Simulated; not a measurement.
# GaAs: energies, forces and stress near the listed structure

How do energy, forces, pressure and gap of GaAs change under random distortions, further strains and shifts, swapped elements? Each case is one self-consistent run.

Method: DFT PBE, scalar-relativistic, plane waves, PAW.

1 further run of the same task is left out (set aside as unsound or not needed).

**1. The structure to begin with**

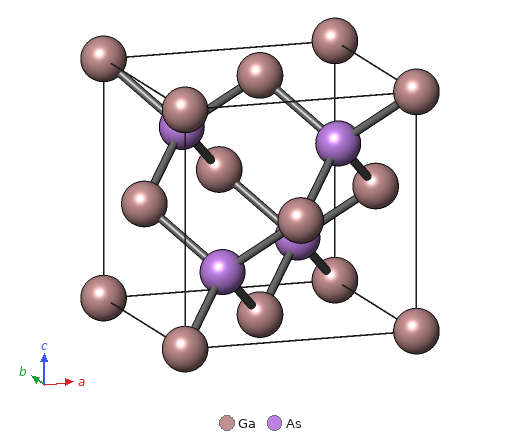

The starting structure, seen slightly off an axis (gallium pink, arsenic purple). Atoms on the faces are drawn again on the opposite ones. The cell drawn here is the conventional one.

Coordinates:

```cif
data_structure
_symmetry_space_group_name_H-M 'F-43m'
_symmetry_Int_Tables_number 216
_cell_length_a 5.6537
_cell_length_b 5.6537
_cell_length_c 5.6537
_cell_angle_alpha 90.000
_cell_angle_beta 90.000
_cell_angle_gamma 90.000
_cell_volume 180.72
loop_
_atom_site_label
_atom_site_type_symbol
_atom_site_symmetry_multiplicity
_atom_site_Wyckoff_symbol
_atom_site_fract_x
_atom_site_fract_y
_atom_site_fract_z
_atom_site_occupancy
Ga1 Ga 4 a 0.00000 0.00000 0.00000 1
As1 As 4 c 0.25000 0.25000 0.25000 1
```

The structure comes from the Crystallography Open Database.

**2. Random moves and strain, cell strained**

What differs from the listed cell: strain xx, yy, zz, yz, xz, xy = +4.5, +5.1, +1.5, -0.5, -0.5, -3.0 %; atoms moved by 0.03 Å root mean square, at most 0.03 Å.

Input file input.yaml:

```yaml
crystal:
  lattice:
    - [-0.098317843, 2.9564610725, 2.856984221]
    - [2.940432833, -0.098430917, 2.857097295]
    - [2.869139676, 2.8852809895, -0.02713776]
  atoms:
    - { symbol: Ga, position: [-0.0028140864, 0.0058740294, -0.0072536569] }
    - { symbol: As, position: [0.7528140864, 0.7441259706, 0.7572536569] }
basis:
  ecutwfc: 420
kpoints:
  mp_grid: { grid: [12, 12, 12] }
hamiltonian:
  xc: pbe
scf:
  occupations: { method: gaussian, width: 0.05 }
output:
  forces: true
  stress: true
  eigenvalues: true
```

Command:

```console
$ dft run input.yaml --threads 1 --pin off --max-ram 1331MiB --backend cpu --events-out ev --progress --plain --runs-dir out
```

The log of the run, cut to the lines that bear on the results:

```text
Warning: RAYON_NUM_THREADS=1 ignored (pool sized by the plan → 1); use --threads N
[...]
Pseudopotentials: kind: paw
Pseudopotential: Ga, paw, valence charge 13, recommended cutoff 420 eV (normal), Ga.paw
Pseudopotential: As, paw, valence charge 15, recommended cutoff 420 eV (normal), As.paw
Functional definition: PBE
[...]
Crystal: 2 atoms, lattice volume = 50.327 Å³
Basis set: ecut = 420 eV, 973 PW (Γ), exchange–correlation on 60×60×60 points (8 copies of the dense FFT grid, shifted against one another)
Bands: 18, of which v1, the nominal top of the filled ones, is band 14 counted from 1 (13 counted from 0)
Symmetry: 1 space group operations
Space group: P1 (ITA 1), of the structure as read, at distance tolerance 3.7e-5 Å
k-points: 868 of 1728 (time reversal used)
[...]
SCF iter   1: F=—  HF=-8639.783937 eV  |F-HF|=—  |Δ(HF+E_count)|=         —  Δρ=1.82e-3  dr2=3.02e-3  ethr=1.77e-3  ⟨swp⟩=5.9  Hψ=76028  notcnv=0
[...]
SCF iter   6: F=-8639.782866 eV  HF=-8639.782866 eV  |F-HF|=2.05e-9  |Δ(HF+E_count)|=   4.53e-7  Δρ=4.16e-6  dr2=8.85e-9  ethr=3.57e-10  ⟨swp⟩=5.1  Hψ=71167  notcnv=0
[...]
SCF converged after 6 iterations
Free energy (F): -8639.782866 eV
[...]
E sigma→0 (E₀):  -8639.782860 eV
Entropy (-TS):   -0.000012 eV (-0.006 meV/atom)
Fermi energy:    6.961606 eV
[...]
--- Forces (eV/Å), atoms counted from 1 ---
  atom   1  Ga     0.16955651     0.48964625     0.15427859
  atom   2  As    -0.16955786    -0.48964715    -0.15428160
[...]
--- Stress (GPa, compression-positive) ---
       -3.138937       2.848724       1.422772
        2.848724      -3.541645       0.990928
        1.422772       0.990928      -1.798946
  P = ⅓ Tr σ = -2.8265 GPa (-28.265 kbar)
--- Band table (eV; the first three rows and the last of 868) ---
  k-point 0: bands = ["-28.2480", "-28.2449", "-28.2387", "-28.2351", "-28.2334", "-7.8502", "-7.8418", "-7.8341", "-7.7884", "-7.7815", "-5.2175", "6.4242", "6.6243", "6.7933", "7.0159", "10.2045", "10.4447", "10.9527"]
[...]
```

Run time: 81 s. Hardware: 1 thread of an Arm CPU, shared host; peak memory 0.99 GiB.

**3. One element swapped, cell strained: Ga → B, first probe**

Against the listed cell: B takes all sites of Ga, and lengths are scaled by 0.905 as a first guess of the size; strain xx, yy, zz, yz, xz, xy = -1.0, -1.0, -1.0, +0.0, +0.0, +0.0 %.

Input file input.yaml:

```yaml
crystal:
  lattice:
    - [0.0, 2.5333587383, 2.5333587383]
    - [2.5333587383, 0.0, 2.5333587383]
    - [2.5333587383, 2.5333587383, 0.0]
  atoms:
    - { symbol: B, position: [0.0, 0.0, 0.0] }
    - { symbol: As, position: [0.75, 0.75, 0.75] }
basis:
  ecutwfc: 420
kpoints:
  mp_grid: { grid: [6, 6, 6] }
hamiltonian:
  xc: pbe
scf:
  occupations: { method: gaussian, width: 0.1 }
output:
  forces: true
  stress: true
  eigenvalues: true
```

Command:

```console
$ dft run input.yaml --threads 1 --pin off --max-ram 1331MiB --backend cpu --events-out ev --progress --plain --runs-dir out
```

The log of the run, cut to the lines that bear on the results:

```text
[...]
SCF converged after 6 iterations
Free energy (F): -5011.837287 eV
[...]
E sigma→0 (E₀):  -5011.837287 eV
Fermi energy:    9.225244 eV
[...]
--- Forces (eV/Å), atoms counted from 1 ---
  atom   1  B     -0.00000000    -0.00000000     0.00000000
  atom   2  As     0.00000000     0.00000000     0.00000000
[...]
--- Stress (GPa, compression-positive) ---
      -14.810054      -0.000000      -0.000000
       -0.000000     -14.810054       0.000000
       -0.000000       0.000000     -14.810054
  P = ⅓ Tr σ = -14.8101 GPa (-148.101 kbar)
--- Band table (eV; the first three rows and the last of 16) ---
  k-point 0: bands = ["-27.1020", "-27.1020", "-27.1020", "-27.0913", "-27.0913", "-5.3962", "8.5226", "8.5226", "8.5226", "11.0921", "11.5970", "11.5970", "11.5970"]
[...]
```

Run time: 1.2 s. Hardware: 1 thread of an Arm CPU, shared host; peak memory 0.26 GiB.

**4. One element swapped, cell strained: Ga → B**

Edit input.yaml of step 3 so:

```diff
@@ -11,3 +11,3 @@
 kpoints:
-  mp_grid: { grid: [6, 6, 6] }
+  mp_grid: { grid: [10, 10, 10] }
 hamiltonian:
@@ -15,3 +15,3 @@
 scf:
-  occupations: { method: gaussian, width: 0.1 }
+  occupations: { method: gaussian, width: 0.02 }
 output:
@@ -20 +20,2 @@
   eigenvalues: true
+  populations: true
```

Command:

```console
$ dft run input.yaml --threads 1 --pin off --max-ram 1331MiB --backend cpu --events-out ev --progress --plain --runs-dir out
```

The log of the run, cut to the lines that bear on the results:

```text
Warning: RAYON_NUM_THREADS=1 ignored (pool sized by the plan → 1); use --threads N
[...]
Pseudopotentials: kind: paw
Pseudopotential: B, paw, valence charge 3, recommended cutoff 420 eV (normal), B.paw
Pseudopotential: As, paw, valence charge 15, recommended cutoff 420 eV (normal), As.paw
Functional definition: PBE
[...]
Crystal: 2 atoms, lattice volume = 32.518 Å³
Basis set: ecut = 420 eV, 609 PW (Γ), exchange–correlation on 48×48×48 points (8 copies of the dense FFT grid, shifted against one another)
Bands: 13, of which v1, the nominal top of the filled ones, is band 9 counted from 1 (8 counted from 0)
Symmetry: 24 space group operations
Space group: F-43m (ITA 216), of the structure as read, at distance tolerance 3.2e-5 Å
k-points: 47 of 1000 (time reversal used)
[...]
SCF iter   1: F=—  HF=-5011.855914 eV  |F-HF|=—  |Δ(HF+E_count)|=         —  Δρ=1.13e-3  dr2=3.20e-4  ethr=1.77e-3  ⟨swp⟩=6.0  Hψ=3429  notcnv=0
[...]
SCF iter   6: F=-5011.855869 eV  HF=-5011.855869 eV  |F-HF|=3.97e-9  |Δ(HF+E_count)|=   4.20e-9  Δρ=3.08e-6  dr2=4.00e-9  ethr=1.57e-10  ⟨swp⟩=1.9  Hψ=1988  notcnv=0
[...]
SCF converged after 6 iterations
Free energy (F): -5011.855869 eV
[...]
E sigma→0 (E₀):  -5011.855869 eV
Fermi energy:    9.187799 eV
[...]
--- Forces (eV/Å), atoms counted from 1 ---
  atom   1  B     -0.00000000     0.00000000     0.00000000
  atom   2  As     0.00000000     0.00000000     0.00000000
[...]
--- Stress (GPa, compression-positive) ---
      -14.778240       0.000000       0.000000
       -0.000000     -14.778240       0.000000
        0.000000       0.000000     -14.778240
  P = ⅓ Tr σ = -14.7782 GPa (-147.782 kbar)
--- Band table (eV; the first three rows and the last of 47) ---
  k-point 0: bands = ["-27.1093", "-27.1093", "-27.1093", "-27.0986", "-27.0986", "-5.4007", "8.5171", "8.5171", "8.5171", "11.0859", "11.5932", "11.5932", "11.5932"]
[...]
--- Löwdin populations: 2 sites ---
  site symbol       q [e]
     0      B      3.4833
     1     As     14.4808
  spilling = 0.001994 (of n_electrons = 18.000000)
```

Wall time 2.9 s (1 thread of an Arm CPU, shared host); peak memory 0.29 GiB.

By site:

| atom | Löwdin electrons |
| --- | --- |
| B1 | 3.48 |
| As2 | 14.48 |

**5. A distortion that keeps the symmetry**

What differs from the listed cell: strain xx, yy, zz, yz, xz, xy = +1.8, +1.8, +1.8, +0.0, +0.0, +0.0 %.

Input file input.yaml:

```yaml
crystal:
  lattice:
    - [0.0, 2.8777615685, 2.8777615685]
    - [2.8777615685, 0.0, 2.8777615685]
    - [2.8777615685, 2.8777615685, 0.0]
  atoms:
    - { symbol: Ga, position: [0.0, 0.0, 0.0] }
    - { symbol: As, position: [0.75, 0.75, 0.75] }
basis:
  ecutwfc: 420
kpoints:
  mp_grid: { grid: [12, 12, 12] }
hamiltonian:
  xc: pbe
scf:
  occupations: { method: gaussian, width: 0.05 }
output:
  forces: true
  stress: true
  eigenvalues: true
  populations: true
```

Command:

```console
$ dft run input.yaml --threads 1 --pin off --max-ram 1331MiB --backend cpu --events-out ev --progress --plain --runs-dir out
```

The log of the run, cut to the lines that bear on the results:

```text
Warning: RAYON_NUM_THREADS=1 ignored (pool sized by the plan → 1); use --threads N
[...]
Pseudopotentials: kind: paw
Pseudopotential: Ga, paw, valence charge 13, recommended cutoff 420 eV (normal), Ga.paw
Pseudopotential: As, paw, valence charge 15, recommended cutoff 420 eV (normal), As.paw
Functional definition: PBE
[...]
Crystal: 2 atoms, lattice volume = 47.664 Å³
Basis set: ecut = 420 eV, 941 PW (Γ), exchange–correlation on 60×60×60 points (8 copies of the dense FFT grid, shifted against one another)
Bands: 18, of which v1, the nominal top of the filled ones, is band 14 counted from 1 (13 counted from 0)
Symmetry: 24 space group operations
Space group: F-43m (ITA 216), of the structure as read, at distance tolerance 3.6e-5 Å
k-points: 72 of 1728 (time reversal used)
[...]
SCF converged after 6 iterations
Free energy (F): -8639.860392 eV
[...]
E sigma→0 (E₀):  -8639.860386 eV
Entropy (-TS):   -0.000012 eV (-0.006 meV/atom)
Fermi energy:    7.543944 eV
[...]
--- Forces (eV/Å), atoms counted from 1 ---
  atom   1  Ga    -0.00000000     0.00000000     0.00000000
  atom   2  As     0.00000000    -0.00000000     0.00000000
[...]
--- Stress (GPa, compression-positive) ---
       -0.313728       0.000000      -0.000000
        0.000000      -0.313728       0.000000
       -0.000000       0.000000      -0.313728
  P = ⅓ Tr σ = -0.3137 GPa (-3.137 kbar)
--- Band table (eV; the first three rows and the last of 72) ---
  k-point 0: bands = ["-27.6086", "-27.6086", "-27.6086", "-27.6007", "-27.6007", "-7.2204", "-7.2204", "-7.2204", "-7.1538", "-7.1538", "-4.8826", "7.4736", "7.4736", "7.4736", "7.5962", "11.1976", "11.1976", "11.1976"]
[...]
--- Löwdin populations: 2 sites ---
  site symbol       q [e]
     0     Ga     12.9436
     1     As     15.0164
  spilling = 0.001429 (of n_electrons = 28.000000)
```

Wall time 8.6 s (1 thread of an Arm CPU, shared host); peak memory 0.35 GiB.

Per atom:

| atom | Löwdin electrons |
| --- | --- |
| Ga1 | 12.94 |
| As2 | 15.02 |

**6. A change within a subgroup**

The change: strain xx, yy, zz, yz, xz, xy = -0.6, -0.9, +0.5, +0.0, -1.0, +0.0 %; atoms moved by 0.10 Å root mean square, at most 0.10 Å.

Input file input.yaml:

```yaml
crystal:
  lattice:
    - [-0.0282685, 2.8002493415, 2.8410690555]
    - [2.7829490195, 0.0, 2.8128005555]
    - [2.8112175195, 2.8002493415, -0.0282685]
  atoms:
    - { symbol: Ga, position: [0.0176875321, -0.0176875321, 0.0176875321] }
    - { symbol: As, position: [0.7323124679, 0.7676875321, 0.7323124679] }
basis:
  ecutwfc: 420
kpoints:
  mp_grid: { grid: [12, 12, 12] }
hamiltonian:
  xc: pbe
scf:
  occupations: { method: gaussian, width: 0.05 }
output:
  forces: true
  stress: true
  eigenvalues: true
```

Command:

```console
$ dft run input.yaml --threads 1 --pin off --max-ram 1331MiB --backend cpu --events-out ev --progress --plain --runs-dir out
```

The log of the run, cut to the lines that bear on the results:

```text
Warning: RAYON_NUM_THREADS=1 ignored (pool sized by the plan → 1); use --threads N
[...]
Pseudopotentials: kind: paw
Pseudopotential: Ga, paw, valence charge 13, recommended cutoff 420 eV (normal), Ga.paw
Pseudopotential: As, paw, valence charge 15, recommended cutoff 420 eV (normal), As.paw
Functional definition: PBE
[...]
Crystal: 2 atoms, lattice volume = 44.726 Å³
Basis set: ecut = 420 eV, 881 PW (Γ), exchange–correlation on 54×54×54 points (8 copies of the dense FFT grid, shifted against one another)
Bands: 18, of which v1, the nominal top of the filled ones, is band 14 counted from 1 (13 counted from 0)
Symmetry: 2 space group operations
Space group: C2 (ITA 5), of the structure as read, at distance tolerance 3.5e-5 Å
k-points: 476 of 1728 (time reversal used)
[...]
SCF iter   1: F=—  HF=-8639.669957 eV  |F-HF|=—  |Δ(HF+E_count)|=         —  Δρ=1.68e-3  dr2=1.99e-3  ethr=1.77e-3  ⟨swp⟩=5.8  Hψ=41669  notcnv=0
[...]
SCF iter   8: F=-8639.668929 eV  HF=-8639.668929 eV  |F-HF|=9.85e-9  |Δ(HF+E_count)|=   1.38e-7  Δρ=6.74e-6  dr2=1.11e-8  ethr=3.57e-10  ⟨swp⟩=5.0  Hψ=38359  notcnv=0
[...]
SCF converged after 8 iterations
Free energy (F): -8639.668929 eV
[...]
E sigma→0 (E₀):  -8639.668914 eV
Entropy (-TS):   -0.000030 eV (-0.015 meV/atom)
Fermi energy:    8.860155 eV
[...]
--- Forces (eV/Å), atoms counted from 1 ---
  atom   1  Ga     0.00000000    -1.68723547     0.00000000
  atom   2  As     0.00000000     1.68725525    -0.00000000
[...]
--- Stress (GPa, compression-positive) ---
        5.399328       0.000000      -4.266412
        0.000000       4.068672      -0.000000
       -4.266412      -0.000000       4.800296
  P = ⅓ Tr σ = 4.7561 GPa (47.561 kbar)
--- Band table (eV; the first three rows and the last of 476) ---
  k-point 0: bands = ["-26.8473", "-26.8462", "-26.8205", "-26.8126", "-26.8065", "-6.5693", "-6.5612", "-6.5178", "-6.4589", "-6.4565", "-4.4665", "7.6153", "8.4251", "8.8466", "8.8737", "11.9271", "12.0129", "12.4314"]
[...]
```

Run time: 52 s. Hardware: 1 thread of an Arm CPU, shared host; peak memory 0.63 GiB.

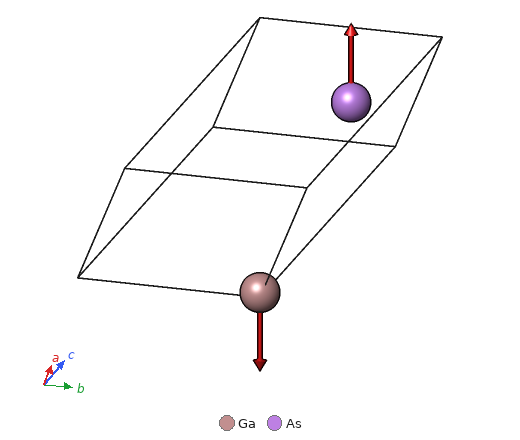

The distorted cell with the forces as red arrows; the longest stands for 1.69 eV/Å.

**7. All points side by side**

```
step                                        case  energy (meV/atom)  pressure (GPa)  largest force (eV/Å)  gap on the mesh (eV)
   2      random moves and strain, cell strained               +0.0            -2.8                  0.54                  0.13
   4  one element swapped, cell strained: Ga → B                n/a           -14.8                  0.00                  1.34
   5        a distortion that keeps the symmetry              -38.8            -0.3                  0.00                  0.12
   6                  a change within a subgroup              +57.0             4.8                  1.69                  0.03
```

Energies are counted from step 2, with the smearing taken to zero. Other atoms or functionals have another zero of energy (n/a). 

What this shows: Among the distorted cells of the listed formula and level the largest force, 1.69 eV/Å, comes in step 6, shared by 2 atoms. Among the distorted cells of the listed formula and level the gap runs from 0.03 eV to 0.13 eV.

The gaps are Kohn-Sham values of a semilocal functional, not quasiparticle or optical gaps. Such gaps usually fall short of the measured ones.
